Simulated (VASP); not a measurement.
Geometry relaxation, with input and output: Ta (part 1 of 2)

The run: geometry relaxation of Ta (Fm-3m, 1 atom in the cell). Method and program: Kohn-Sham DFT of a periodic cell, r2SCAN, VASP PAW PBE potentials, recommended, no spin polarisation (VASP 6.6.1).

The structure derives from an entry of the Crystallography Open Database.

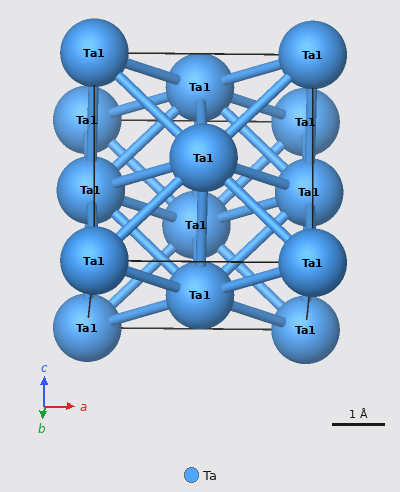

**Figure 1.** The starting structure (ball-and-stick view of the cell 4 times as large as that of the calculation, set on its symmetry axes, seen at an oblique angle; atoms are numbered from 1 in the order of the input). An atom can appear more than once, as a periodic image.

## Key numbers

```json
{"quantity": "outcome", "value": "converged"}
{"quantity": "space group (tolerance 0.01 Å)", "value": "Fm-3m (225)"}
{"quantity": "electrons treated", "value": "11"}
{"quantity": "free energy", "value": "−48.3466 eV"}
{"quantity": "gap on the k-point mesh", "value": "none (metallic)"}
{"quantity": "pressure", "value": "−0.01 GPa"}
{"quantity": "final volume", "value": "18.61 Å³"}
{"quantity": "largest force (length of the vector) at the end", "value": "under 0.001 eV/Å"}
{"quantity": "final cell", "value": "a = 2.975 Å, b = 2.975 Å, c = 2.975 Å, α = 60.00°, β = 60.00°, γ = 60.00°"}
{"quantity": "hardware", "value": "1 thread of Intel Xeon @ 2.50GHz (Skylake/Cascade Lake), 176 GiB of memory available, shared host"}
```

## Remarks

Spin–orbit coupling is left out, which matters for Ta.

## INCAR
```
PREC     = Accurate       # precision mode
ENCUT    = 600            # plane-wave cutoff, eV
EDIFF    = 1E-6           # SCF threshold, eV
ISMEAR   = -1             # smearing method
SIGMA    = 0.05           # smearing width, eV
LREAL    = F              # projectors in reciprocal space
LASPH    = T              # aspherical terms in the spheres
NELM     = 80             # most SCF steps
ALGO     = Normal         # electronic algorithm
ISIF     = 3              # what is computed and relaxed
LWAVE    = F              # write WAVECAR
LCHARG   = F              # write CHGCAR
METAGGA  = R2SCAN         # meta-GGA
LMIXTAU  = T            
IBRION   = 2              # ionic algorithm
NSW      = 40             # ionic steps
EDIFFG   = -0.01          # ionic threshold
```

## KPOINTS
```
regular mesh
0
Gamma
  10 10 10
```

## POSCAR
```
Ta
1.0
    0.0000000000      2.1100000000      2.1100000000
    2.1100000000      0.0000000000      2.1100000000
    2.1100000000      2.1100000000      0.0000000000
Ta
1
Direct
    0.0000000000      0.0000000000      0.0000000000
```

Launch command:
```bash
cat potpaw_PBE.64/Ta_pv/POTCAR > POTCAR
mpirun -np 1 vasp_std > vasp.out
```

## OSZICAR
```
N       E                     dE             d eps       ncg     rms          rms(c)
DAV:   1     0.127978042466E+02    0.12798E+02   -0.73412E+03   846   0.134E+03
DAV:   2    -0.510089562176E+02   -0.63807E+02   -0.62618E+02  1110   0.267E+02
DAV:   3    -0.516941334111E+02   -0.68518E+00   -0.67031E+00  1059   0.283E+01
DAV:   4    -0.516999265742E+02   -0.57932E-02   -0.57857E-02  1031   0.182E+00
DAV:   5    -0.516999747691E+02   -0.48195E-04   -0.48192E-04  1030   0.122E-01    0.131E+01
DAV:   6    -0.479460803985E+02    0.37539E+01   -0.14623E+00   871   0.168E+01    0.512E+00
DAV:   7    -0.483789756433E+02   -0.43290E+00   -0.28246E-01   858   0.700E+00    0.135E+00
DAV:   8    -0.480505653045E+02    0.32841E+00   -0.36709E-01   874   0.755E+00    0.641E-01
DAV:   9    -0.482883867644E+02   -0.23782E+00   -0.10781E-01   869   0.226E+00    0.478E-01
DAV:  10    -0.483310508975E+02   -0.42664E-01   -0.47595E-03   897   0.841E-01    0.394E-01
DAV:  11    -0.483442100145E+02   -0.13159E-01   -0.12192E-02   866   0.137E+00    0.110E-01
DAV:  12    -0.483460271227E+02   -0.18171E-02   -0.12042E-03   869   0.465E-01    0.378E-02
DAV:  13    -0.483456147818E+02    0.41234E-03   -0.28850E-04   864   0.180E-01    0.389E-02
DAV:  14    -0.483456073408E+02    0.74410E-05   -0.99319E-06  1030   0.381E-02    0.289E-02
DAV:  15    -0.483456035328E+02    0.38081E-05   -0.12161E-06   522   0.149E-02    0.250E-02
DAV:  16    -0.483455928736E+02    0.10659E-04   -0.19438E-05   875   0.501E-02    0.371E-03
DAV:  17    -0.483455931215E+02   -0.24793E-06   -0.30084E-07   433   0.744E-03
   1 F= -.48345593E+02 E0= -.48341676E+02  d E =-.483456E+02
       N       E                     dE             d eps       ncg     rms          rms(c)
DAV:   1    -0.484007054851E+02   -0.55113E-01   -0.21402E+00   860   0.217E+01    0.224E+00
DAV:   2    -0.483483176724E+02    0.52388E-01   -0.71863E-02   859   0.347E+00    0.767E-01
DAV:   3    -0.483374505066E+02    0.10867E-01   -0.46235E-02   863   0.264E+00    0.307E-01
DAV:   4    -0.483295861401E+02    0.78644E-02   -0.13893E-02   882   0.147E+00    0.122E-01
DAV:   5    -0.483402474190E+02   -0.10661E-01   -0.59376E-03   862   0.100E+00    0.284E-02
DAV:   6    -0.483403844130E+02   -0.13699E-03   -0.27820E-04   878   0.233E-01    0.289E-02
DAV:   7    -0.483404580648E+02   -0.73652E-04   -0.15233E-05   917   0.600E-02    0.207E-02
DAV:   8    -0.483404674464E+02   -0.93816E-05   -0.24314E-06   882   0.191E-02    0.348E-03
DAV:   9    -0.483404858995E+02   -0.18453E-04   -0.73716E-06   849   0.434E-02    0.247E-03
DAV:  10    -0.483404862645E+02   -0.36495E-06   -0.11465E-07   429   0.564E-03
   2 F= -.48340486E+02 E0= -.48337067E+02  d E =0.510686E-02
       N       E                     dE             d eps       ncg     rms          rms(c)
DAV:   1    -0.483767218116E+02   -0.36236E-01   -0.11026E+00   860   0.158E+01    0.157E+00
DAV:   2    -0.483504208708E+02    0.26301E-01   -0.38760E-02   859   0.245E+00    0.536E-01
DAV:   3    -0.483450467398E+02    0.53741E-02   -0.22918E-02   862   0.183E+00    0.198E-01
DAV:   4    -0.483406288620E+02    0.44179E-02   -0.77037E-03   881   0.112E+00    0.822E-02
DAV:   5    -0.483465378044E+02   -0.59089E-02   -0.33886E-03   861   0.778E-01    0.219E-02
DAV:   6    -0.483466031988E+02   -0.65394E-04   -0.97474E-05   886   0.137E-01    0.191E-02
DAV:   7    -0.483466278272E+02   -0.24628E-04   -0.27802E-05   854   0.832E-02    0.470E-03
DAV:   8    -0.483466295871E+02   -0.17599E-05   -0.41831E-06   853   0.320E-02    0.221E-03
DAV:   9    -0.483466309792E+02   -0.13921E-05   -0.68454E-07   435   0.131E-02    0.116E-03
DAV:  10    -0.483466309251E+02    0.54035E-07   -0.61191E-08   423   0.438E-03
   3 F= -.48346631E+02 E0= -.48342869E+02  d E =-.103780E-02
```

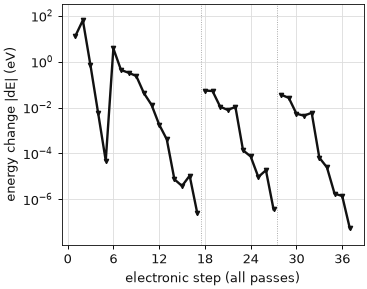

**Figure 2.** Convergence of the self-consistent field: energy change |dE| against the electronic step. Each stretch between dotted lines is the SCF of one geometry step of a relaxation. The 3 ionic steps take 10 to 17 electronic steps each. The density is held fixed in the first few steps, and dE rises again when its update begins.

## Parts of OUTCAR
```
PREC = Accurate
   ENCUT = 600
   EDIFF = 1E-6
   ISMEAR = -1
   LREAL = F
   LASPH = T
   NELM = 80
   ISIF = 3
   METAGGA = R2SCAN
   IBRION = 2
   NSW = 40
   EDIFFG = -0.01

 ion  position               nearest neighbor table
   1  0.000  0.000  0.000-

  LATTYP: Found a face centered cubic cell.
 ALAT       =     4.2200000000

  Lattice vectors:

 A1 = (   0.0000000000,   2.1100000000,   2.1100000000)
 A2 = (   2.1100000000,   0.0000000000,   2.1100000000)
 A3 = (   2.1100000000,   2.1100000000,   0.0000000000)

Analysis of symmetry for initial positions (statically):
=====================================================================
 Subroutine PRICEL returns:
 Original cell was already a primitive cell.

 Routine SETGRP: Setting up the symmetry group for a
 face centered cubic supercell.

 Subroutine GETGRP returns: Found 48 space group operations
 (whereof 48 operations were pure point group operations)
 out of a pool of 48 trial point group operations.

The static configuration has the point symmetry O_h .

Analysis of symmetry for dynamics (positions and initial velocities):
=====================================================================
 Subroutine PRICEL returns:
 Original cell was already a primitive cell.

 Routine SETGRP: Setting up the symmetry group for a
 face centered cubic supercell.

 Subroutine GETGRP returns: Found 48 space group operations
 (whereof 48 operations were pure point group operations)
 out of a pool of 48 trial point group operations.

The dynamic configuration has the point symmetry O_h .

 Subroutine INISYM returns: Found 48 space group operations
 (whereof 48 operations are pure point group operations),
 and found     1 'primitive' translations

----------------------------------------------------------------------------------------

                                     Primitive cell

  volume of cell :      18.7879

  direct lattice vectors                    reciprocal lattice vectors
     0.000000000  2.110000000  2.110000000    -0.236966825  0.236966825  0.236966825
     2.110000000  0.000000000  2.110000000     0.236966825 -0.236966825  0.236966825
     2.110000000  2.110000000  0.000000000     0.236966825  0.236966825 -0.236966825

  length of vectors
     2.983990617  2.983990617  2.983990617     0.410438580  0.410438580  0.410438580

  position of ions in fractional coordinates (direct lattice)
     0.000000000  0.000000000  0.000000000

  ion indices of the primitive-cell ions
   primitive index   ion index
                 1           1

----------------------------------------------------------------------------------------

 KPOINTS: regular mesh

Automatic generation of k-mesh.
 Grid dimensions read from file:
 generate k-points for:   10   10   10

 Generating k-lattice:

  Cartesian coordinates                     Fractional coordinates (reciprocal lattice)
    -0.023696682  0.023696682  0.023696682     0.100000000  0.000000000  0.000000000
     0.023696682 -0.023696682  0.023696682     0.000000000  0.100000000  0.000000000
     0.023696682  0.023696682 -0.023696682     0.000000000  0.000000000  0.100000000

  Length of vectors
     0.041043858  0.041043858  0.041043858

  Shift w.r.t. Gamma in fractional coordinates (k-lattice)
     0.000000000  0.000000000  0.000000000

 Subroutine IBZKPT returns following result:
 ===========================================

 Found     47 irreducible k-points:

 Following reciprocal coordinates:
            Coordinates               Weight
  0.000000  0.000000  0.000000      1.000000
  0.100000  0.000000  0.000000      8.000000
  0.200000  0.000000  0.000000      8.000000
  0.300000  0.000000  0.000000      8.000000
  0.400000  0.000000  0.000000      8.000000
  0.500000  0.000000  0.000000      4.000000
  0.100000  0.100000  0.000000      6.000000
  0.200000  0.100000  0.000000     24.000000
  0.300000  0.100000  0.000000     24.000000
  0.400000  0.100000  0.000000     24.000000
  0.500000  0.100000  0.000000     24.000000
 -0.400000  0.100000  0.000000     24.000000
 -0.300000  0.100000  0.000000     24.000000
 -0.200000  0.100000  0.000000     24.000000
 -0.100000  0.100000  0.000000     12.000000
  0.200000  0.200000  0.000000      6.000000
  0.300000  0.200000  0.000000     24.000000
  0.400000  0.200000  0.000000     24.000000
  0.500000  0.200000  0.000000     24.000000
 -0.400000  0.200000  0.000000     24.000000
 -0.300000  0.200000  0.000000     24.000000
 -0.200000  0.200000  0.000000     12.000000
  0.300000  0.300000  0.000000      6.000000
  0.400000  0.300000  0.000000     24.000000
 [... further k-points ...]
```
